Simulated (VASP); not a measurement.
# Electronic density of states of InBi

InBi, tetragonal, space group P4/nmm (No. 129), with a = 4.964 Å and c = 4.845 Å. Calculated in VASP with the optB86b-vdW functional (7 × 7 × 7 k-points). The cell was relaxed with optB86b-vdW. Zero is the Fermi level.

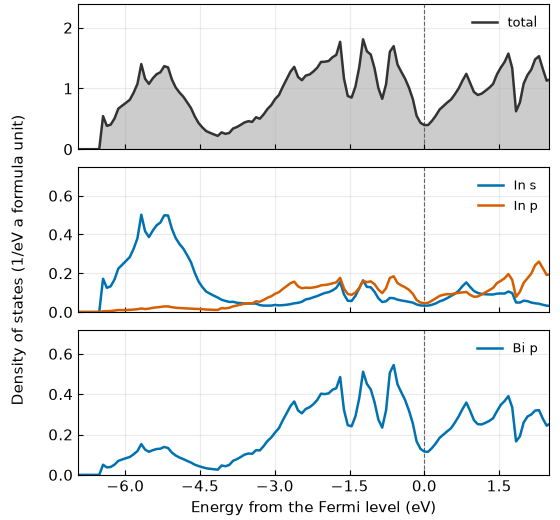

The density of states at the Fermi level is 0.39 per eV and formula unit. The Fermi level lies in a dip, since the 2 eV below it average 1.2. Free of electron–phonon enhancement, the electronic heat capacity that goes with it has γ = 0.93 mJ/(mol K²). From about −6.4 eV up to zero the filled states follow one another without a break and hold 6 electrons a formula unit. The run's other 22 electrons a formula unit lie deeper. What lies between the atoms' spheres is in the total alone. The run leaves out spin–orbit coupling, which for Bi and In splits and shifts bands noticeably.

Cost of the run (VASP, SCF and DOS, optB86b-vdW, InBi, 4 atoms, k-mesh 7×7×7, cutoff 400 eV): 51 s of wall time on 4 MPI ranks of Intel Xeon Platinum 8259CL at 2.50GHz (Skylake/Cascade Lake), shared host.
